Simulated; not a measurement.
# B_i (6-fold void) (+1) in a 54-atom cell of BP (F-43m), part 2 of 2

How does the lattice of BP (F-43m) respond to B_i (6-fold void) at charge +1, and which states lie at the filling edge? The model is a cell of 54 host atoms with 1 B put in.

Plane-wave PAW DFT, r2SCAN; relaxation and single points of a defect supercell at fixed charge in a uniform background.

So far: Starting point; Geometry, r2SCAN.

## Step 2: Geometry, r2SCAN (continued)

Level of this step: plane-wave PAW DFT, r2SCAN; relaxation of all atoms of a defect supercell at fixed charge in a uniform background; PAW set soft_1.

The steps of the relaxation:

| step | energy less that of the first step (eV) | largest force component (eV/Å) |
| --- | --- | --- |
| 1 | 0.0000 | 3.0662 |
| 2 | -1.7679 | 1.3891 |
| 3 | -2.1844 | 0.4334 |
| 4 | -2.2358 | 0.0639 |
| 5 | -2.2374 | 0.0083 |

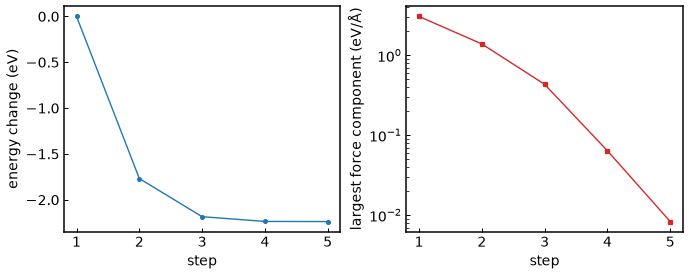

Energy and largest force along the relaxation.

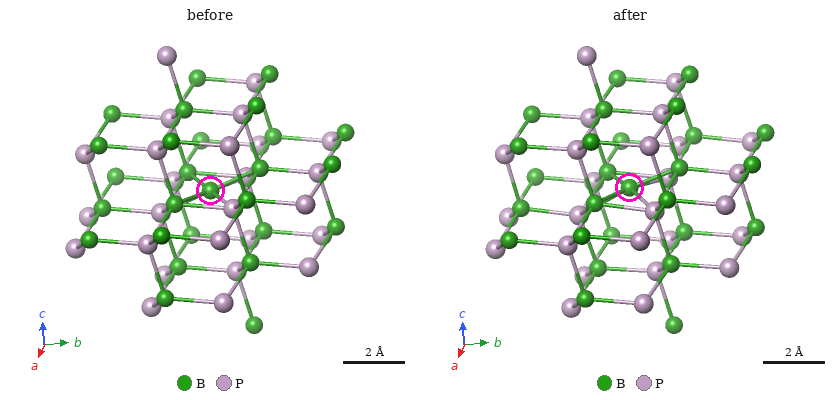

Before and after: the atoms that start within 5 Å of the centre. B55, which moves most, is ringed if it is among them.

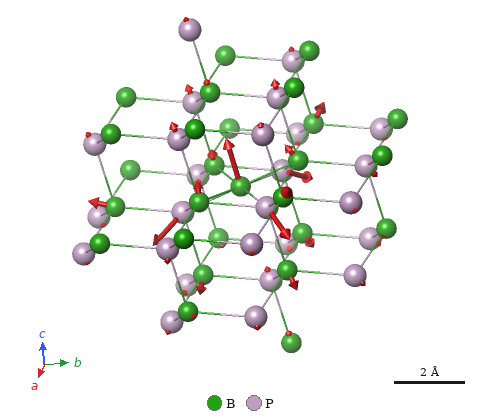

Displacements in the relaxation from the typed sites near the centre, exaggerated, the mean shift taken out; the longest in the cell stands for 0.12 Å.

The atoms that moved most (Å, from the sites as typed, ahead of the random displacement, the mean shift of all atoms taken out):

| atom | dx | dy | dz | length |
| --- | --- | --- | --- | --- |
| B55 | 0.072 | 0.071 | -0.064 | 0.119 |
| P38 | 0.001 | 0.002 | 0.107 | 0.107 |
| P50 | -0.103 | 0.001 | -0.004 | 0.103 |
| P20 | 0.000 | -0.103 | -0.004 | 0.103 |
| B9 | 0.034 | 0.034 | 0.026 | 0.055 |
| B15 | -0.024 | 0.033 | -0.033 | 0.052 |
| B27 | 0.032 | -0.024 | -0.033 | 0.052 |
| B7 | -0.012 | -0.013 | 0.035 | 0.039 |

The largest force component ends at 0.0083 eV/Å, within the tolerance of 0.02 eV/Å. The energy fell by 2.24 eV, counted from the randomly displaced start.

Neighbours of B55 at the end:

| atom | distance (Å) |
| --- | --- |
| B45 | 1.851 |
| B3 | 1.851 |
| B39 | 1.861 |
| P38 | 1.999 |
| P20 | 2.005 |
| P50 | 2.006 |
| B41 | 2.845 |
| P22 | 2.877 |
| P52 | 2.877 |
| P34 | 2.883 |

## Step 3: Single point on the relaxed structure

This run also reports how far each state near the gap is spread, and the spin density at the nuclei.

The input, qp1_M2.point/input.yaml:

```yaml
crystal:
  checkpoint: "../qp1_M2.relax.run"
  host: checkpoint
total_charge: 1
basis:
  ecutwfc: 500
  xc_grid: 2
hamiltonian:
  xc: r2scan
  pseudopotentials: { kind: paw, paw: { folder: soft_1 } }
kpoints:
  mp_grid: { grid: [2, 2, 2], shift: [0.5, 0.5, 0.5] }
magnetization:
  spin_polarized: true
  initial_magnetization: 2
  spin_locking: { lock_magnetization: hard }
scf:
  occupations: { method: fixed }
  max_iter: 80
output:
  forces: true
  eigenvalues: true
  charged_corrections:
    epsilon: 9.31
    static_epsilon: 9.42
    defect_position: [0.791667, 0.125, 0.291667]
  eigenstates: { localisation: true }
  populations: true
  efg: {}
  band_densities: [{ bands: [v1, v1] }, { bands: [c1, c1] }]
  write_density: true
  write_potential: true
  volumetric_format: npy
checkpoint:
  read: "../qp1_M2.relax.run"
  write: "../qp1_M2.point.run"
  compress: false
  write_wavefunctions: false
  write_every: 100000
```

On the command line:

```sh
$ dft run input.yaml --threads 4 --pin off --max-ram 7536MiB --backend cpu --events-out ev --progress --plain --runs-dir out
```

Numbers of over 12 decimals in the logs are rounded to 6 here.

The program printed:

```text
[...]
crystal.checkpoint: the structure is that of <dir>, a `relax` run, at its step 5: its result, under r2scan at a charge of 1 e; 55 atoms read, 0 with a starting moment; crystal.structure_sha256 for this input is
[...]
Crystal: 55 atoms, lattice volume = 630.129 Å³
Basis set: ecut = 500 eV, 16049 PW (Γ), exchange–correlation on 144×144×144 points (8 copies of the dense FFT grid, shifted against one another)
Bands: 165, of which v1, the nominal top of the filled ones, is band 109 counted from 1 (108 counted from 0)
Symmetry: 1 space group operations
[...]
k-points: 4 of 8 (time reversal used)
[...]
Stability of the state it starts from, as read at its close in the collinear treatment: not read, because the mixer in use, unlike msr1, does not test its closes by its own steps (another_mixer); its run was given moments
Starting moments: Σ|m| = 2 μB on 55 of 55 sites; this step starts from the density that it was given
[...]
SCF iter   1: F=—  HF=-24910.605091 eV  |F-HF|=—  |Δ(HF+E_count)|=         —  Δρ=5.52e-7 (↑5.52e-7 ↓5.36e-7)  dr2=6.08e-9  dr2_τ=3.08e-11  dr2_m=2.04e-11  M=2.000 μB ∫|m|=2.103 μB  β_m=1.20  ethr=8.86e-12  ⟨swp⟩=3.5  Hψ=3102  notcnv=0
[...]
SCF iter   2: F=-24910.605091 eV  HF=-24910.605091 eV  |F-HF|=2.02e-9  |Δ(HF+E_count)|=   1.48e-9  Δρ=4.17e-7 (↑4.17e-7 ↓4.13e-7)  dr2=3.51e-9  dr2_τ=1.72e-11  dr2_m=1.51e-12  M=2.000 μB ∫|m|=2.103 μB  ethr=2.79e-12  ⟨swp⟩=7.5  Hψ=5715  notcnv=0
SCF 1 converged in 2 iterations: F = -24910.605091 eV  dr2 = 3.51e-9
[...]
this state was not tested for a lower state beside it, because the mixer in use, unlike msr1, does not test its closes by its own steps (another_mixer; see scf.mixing.algorithm and scf.lower_state_search)
SCF converged after 2 iterations
Magnetization: 2.0000 μB (110.0000 up, 108.0000 down)
Absolute magnetization: 2.1057 μB (∫|ρ↑−ρ↓|, with the PAW one-centre terms)
[...]
Per-site moments (μB) at R_I (Å): [(0.011857, 0.800955), (0.00308763, 0.805770), (0.00937516, 0.763668), [... 52 left out ...]
Free energy (F): -24910.605091 eV
[...]
Internal energy: -24910.605091 eV  (E = F + TS)
E sigma→0 (E₀):  -24910.605091 eV
Fermi energy:    10.350251 (↑ 10.499440, ↓ 9.108713) eV
[...]
--- Forces (eV/Å), atoms counted from 1 ---
  atom   1  B      0.00199378     0.00380528    -0.00082490
  atom   2  P     -0.00173724     0.00002780     0.00120443
  atom   3  B      0.00330399    -0.00066643     0.00000280
  [... 16 atoms left out ...]
  atom  20  P     -0.00492429    -0.00462558    -0.00084320
  [... 13 atoms left out ...]
  atom  34  P     -0.00043805     0.00037845     0.00307645
  [... 3 atoms left out ...]
  atom  38  P     -0.00071091     0.00037992     0.00826661
  atom  39  B      0.00825048     0.00692248     0.00381014
  [... 1 atom left out ...]
  atom  41  B     -0.00076679    -0.00078662    -0.00380855
  atom  42  P      0.00072036     0.00029755    -0.00053558
  [... 2 atoms left out ...]
  atom  45  B     -0.00040275     0.00005326    -0.00106516
  [... 4 atoms left out ...]
  atom  50  P     -0.00219784    -0.00535743     0.00033257
  [... 4 atoms left out ...]
  atom  55  B     -0.00760282    -0.00612451    -0.00743363
  max |Σ_I F_I| component: 2.18e-3 eV/Å
--- PAW observables at the nuclei: V_zz in 10²¹ V/m², potentials from the cell's mean, atoms counted from 1 ---
  [... 4 lines on atoms farther from the defect left out ...]
  atom   3  B  V_zz =    -0.629859   η = 0.3133   by run symmetry: allowed
            electrostatic potential = -325.182237 V   contact ρ = 485.066240 e/Å³   contact ρ_s (e/Å³): all electrons +0.126878, valence +0.118240
  [... 32 lines on atoms farther from the defect left out ...]
  atom  20  P  V_zz =    -5.533918   η = 0.0678   by run symmetry: allowed
[...]
atom  34  P  V_zz =    +1.392888   η = 0.4653   by run symmetry: allowed
[...]
atom  38  P  V_zz =    -5.467720   η = 0.0487   by run symmetry: allowed
[...]
atom  39  B  V_zz =    -0.576199   η = 0.1563   by run symmetry: allowed
[...]
atom  41  B  V_zz =    -0.095206   η = 0.5165   by run symmetry: allowed
[...]
atom  42  P  V_zz =    -0.516854   η = 0.4733   by run symmetry: allowed
[...]
atom  45  B  V_zz =    -0.630676   η = 0.3167   by run symmetry: allowed
[...]
atom  50  P  V_zz =    -5.527740   η = 0.0684   by run symmetry: allowed
[...]
atom  55  B  V_zz =    -1.296675   η = 0.0496   by run symmetry: allowed
[...]
--- Charged-cell corrections in eV (Makov–Payne, q = +1.000 e, ε = 9.310 of the electrons, 9.420 with the ions) ---
[...]
E_corr1          = +0.260537  (monopole, q²α_M/2εL)
  F Makov-Payne    = n/a  (the rows are of the electrons' constant alone; dft place-levels tells what screens the charge)
[...]
--- Band table (eV; the first three rows and the last of 8) ---
[...]
[... further k-points left out ...]
--- Löwdin populations: 55 sites ---
  site symbol       q [e]    m [muB]
     0      B      3.6388     0.0215
     1      P      4.2734     0.0051
     2      B      3.5099     0.0173
  [... 16 atoms left out ...]
    19      P      4.1493     0.0528
  [... 13 atoms left out ...]
    33      P      4.2752     0.0353
  [... 3 atoms left out ...]
    37      P      4.1521     0.0543
    38      B      3.5165     0.0207
  [... 1 atom left out ...]
    40      B      3.6337     0.0198
    41      P      4.2812     0.0103
  [... 2 atoms left out ...]
    44      B      3.5097     0.0174
  [... 4 atoms left out ...]
    49      P      4.1494     0.0529
  [... 4 atoms left out ...]
    54      B      3.2540     0.9314
  spilling = 0.008829 (of n_electrons = 218.000000)
--- Band densities, each state counted as filled ---
  window                                       electrons  max residual (eV)  cut levels
  bands: [v1, v1]                    1.000000 + 1.000000             1.6e-5           0
  bands: [c1, c1]                    1.000000 + 1.000000             1.4e-5           0
```

The job ended after 60 s (4 threads of Intel Xeon Platinum 8259CL at 2.50GHz (Skylake/Cascade Lake), shared host; peak memory 3 GiB; 3.6 min of CPU time).

States next to the filling edge at the first k-point, on the run's own zero (eigenstates.tsv). The participation number counts the atoms that a state is spread over, of 55; bands count from 0.

| spin | band | energy (eV) | occupation | participation | largest share on | share |
| --- | --- | --- | --- | --- | --- | --- |
| down | 102 | 7.812 | 1.00 | 46.2 | B13 | 0.03 |
| down | 103 | 8.129 | 1.00 | 53.6 | B41 | 0.02 |
| down | 104 | 8.130 | 1.00 | 51.8 | B35 | 0.03 |
| down | 105 | 8.329 | 1.00 | 52.9 | B31 | 0.02 |
| down | 106 | 9.065 | 1.00 | 53.2 | B35 | 0.03 |
| down | 107 | 9.109 | 1.00 | 53.0 | B35 | 0.02 |
| down | 108 | 10.201 | 0.00 | 12.0 | B55 | 0.26 |
| down | 109 | 10.592 | 0.00 | 20.9 | B55 | 0.14 |
| down | 110 | 10.973 | 0.00 | 38.4 | P20 | 0.06 |
| down | 111 | 10.979 | 0.00 | 43.6 | P38 | 0.07 |
| down | 112 | 11.360 | 0.00 | 51.6 | B33 | 0.03 |
| up | 104 | 8.100 | 1.00 | 51.4 | B35 | 0.03 |
| up | 105 | 8.294 | 1.00 | 52.8 | B31 | 0.03 |
| up | 106 | 8.649 | 1.00 | 10.2 | B55 | 0.29 |
| up | 107 | 9.081 | 1.00 | 52.7 | B35 | 0.02 |
| up | 108 | 9.109 | 1.00 | 49.7 | B55 | 0.05 |
| up | 109 | 9.876 | 1.00 | 16.5 | B55 | 0.17 |
| up | 110 | 10.841 | 0.00 | 32.5 | P20 | 0.07 |
| up | 111 | 10.901 | 0.00 | 40.6 | P38 | 0.08 |
| up | 112 | 11.293 | 0.00 | 51.7 | B33 | 0.03 |
| up | 113 | 11.411 | 0.00 | 48.7 | P20 | 0.03 |
| up | 114 | 11.528 | 0.00 | 49.8 | B11 | 0.03 |

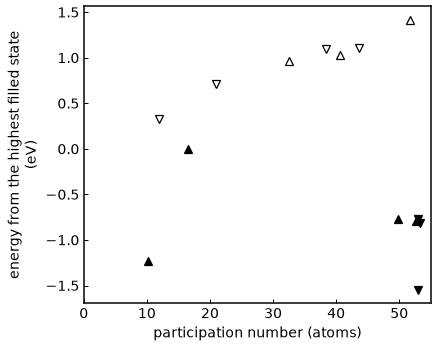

States next to the filling edge at the first k-point: energy against spread. Filled marks are occupied, open marks empty; triangles up and down are the spins.

Under r2SCAN at the first k-point of a 2×2×2 shifted mesh, the highest filled state is spin up, spread over 16 of 55 atoms, and the lowest empty one, 0.33 eV above it, is spin down, spread over 12 of 55 atoms.

Valence electrons by atom (Löwdin), nearest atoms first, with the excess over far atoms of the same element, which can also hold differences between inequivalent host sites (the log counts sites from 0):

| atom | distance from the centre (Å) | electrons | excess |
| --- | --- | --- | --- |
| B55 | 0.12 | 3.254 | -0.371 |
| B39 | 1.87 | 3.517 | -0.109 |
| B3 | 1.87 | 3.510 | -0.115 |
| B45 | 1.88 | 3.510 | -0.115 |
| P50 | 1.97 | 4.149 | -0.130 |
| P20 | 1.98 | 4.149 | -0.130 |
| P38 | 1.98 | 4.152 | -0.127 |
| P42 | 2.93 | 4.281 | 0.002 |

The largest moments in the atoms' spheres: B55 0.41, B15 0.04, B9 0.04, B27 0.04, P38 0.03, P50 0.03 μB.

Contact couplings A = (2/3) μ0 ge μB gN μN ρs / (2S h), for each element's most abundant magnetic isotope:

| atom | isotope | distance from the centre (Å) | contact spin density (e/Å³) | A (MHz) |
| --- | --- | --- | --- | --- |
| B55 | 11B | 0.12 | 4.23 | 449.8 |
| P38 | 31P | 1.98 | 1.47 | 197.9 |
| P50 | 31P | 1.97 | 1.38 | 185.1 |
| P20 | 31P | 1.98 | 1.38 | 184.8 |
| P32 | 31P | 3.73 | 0.792 | 106.3 |
| P14 | 31P | 3.73 | 0.772 | 103.7 |
| P26 | 31P | 3.73 | 0.770 | 103.3 |
| P22 | 31P | 2.98 | 0.487 | 65.4 |
| P52 | 31P | 2.97 | 0.487 | 65.3 |
| P34 | 31P | 2.97 | 0.484 | 64.9 |

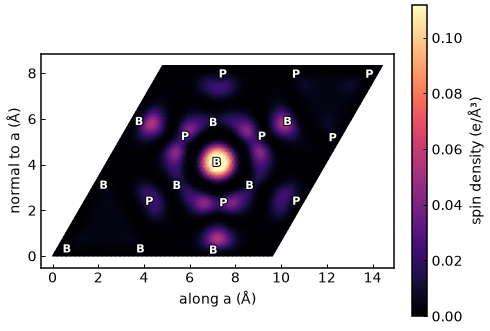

Spin density in the ab plane at fractional z = 0.292, through the centre, with atoms of P and B within 0.45 Å of it.

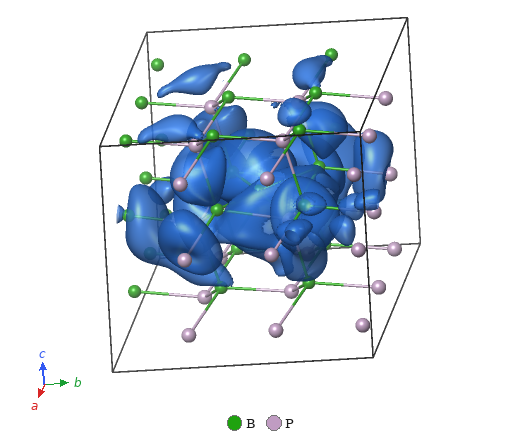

Surface of spin density = 0.0061 e/Å³, which holds about 70 % of the integral of its size. Bonds to atoms that aren't drawn are left out.

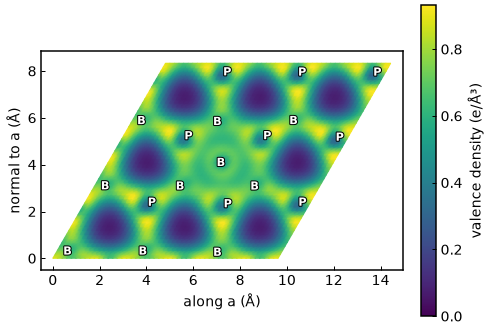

Valence density in the ab plane at fractional z = 0.292, through the centre, with atoms of P and B within 0.45 Å of it. It is the smooth field of the valence electrons, not physical close to the nuclei.

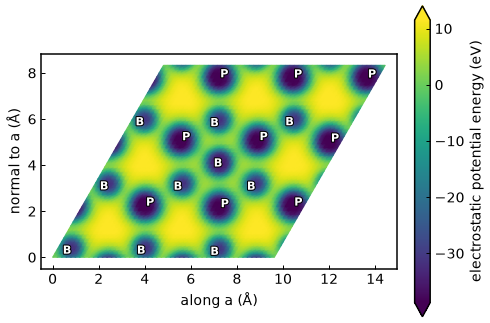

Electrostatic potential energy in the ab plane at fractional z = 0.292, through the centre, with atoms of P and B within 0.45 Å of it. With pseudopotentials it is smooth inside the atoms' cores, unlike the true potential.

From the caveats of place-levels on the r2SCAN run of this state at a 2×2×2 shifted mesh, each cut to its opening words:

- charge +1 (2 μB): it parts from the run at its places by a charge that spreads by about 1.5 Å along one vector (1.4 Å or more is wide), by the spins about the atoms, where the [...]
- charge +1 (2 μB): its alignment with the host at atomic sites is doubtful: the mean over the far sites moves by -0.0770 eV from their farther parts to their nearer, more than [...]
- charge +1 (2 μB): its moments are held at its close (magnetization.spin_locking), by a field of 0.019 eV a Bohr magneton, and its energy and levels are of the state that this [...]
- charge +1 (2 μB): flagged: stability check not made

## Step 4: Outcome

| Item | Value |
| --- | --- |
| charge | +1 |
| total moment | 2.00 μB, locked in the input |
| energy over the lowest state of this charge, uncorrected | 0.41 eV |
| energy gained in the first finished relaxation of this state as set up | 2.24 eV, from the start as set up |
| largest displacement from the places given at the start | 0.12 Å |
| neighbours of B55 | B 1.85, B 1.85, B 1.86, P 2.00, P 2.01, P 2.01 Å |
| correction by place-levels, image charge and alignment (r2SCAN) | 0.40 eV |
| highest filled state at the first k-point | spin up, spread over 16 of 55 atoms |
| lowest empty state at the first k-point | 0.33 eV above it, spin down, spread over 12 of 55 atoms |
| largest contact hyperfine coupling | 450 MHz (11B, B55) |

What this shows: At charge +1 the cell relaxes by 2.24 eV from its start (a figure that depends in part on that start) in its first finished relaxation; after the last one (r2SCAN) atoms stand up to 0.12 Å from the places given at the start; at the first k-point the highest filled state is spread over 16 of 55 atoms and the lowest empty one lies 0.33 eV above it. place-levels (r2SCAN) holds charge +1 at 0 μB (lowest) and 2 μB (0.42 eV over the lowest), and puts (+2/+1) at -0.28 eV (no change of the lowest state) and (+1/0) at 1.01 eV above the valence top, with a gap of 1.41 eV. Another run of this charge, with another spin or start, lies 0.41 eV lower under r2SCAN at a 2×2×2 shifted mesh, so this is not the ground state. The energy fell by 2.237 eV from the randomly displaced start; against the sites as typed, B55 ends farthest off, by 0.12 Å, once the mean shift is taken out. Keep in mind: r2SCAN makes the gap too small and tends to spread out bound carriers.

[Logs are printed without paths, hosts, clocks, repeated set-up lines and the standing remarks that a program may print on its own settings, such as how far it seeks lower states.]

[Hosts, paths, dates, database ids (printed as entryN), source tags and the programs' standing remarks are cut or masked in the printed files.]

[A defect's name tells the site on which it was built; relaxed atoms can leave that site.]

[For some hosts the program warned that the k-mesh of the response run may be too coarse for force constants and the static dielectric constant; such warnings are not shown here.]
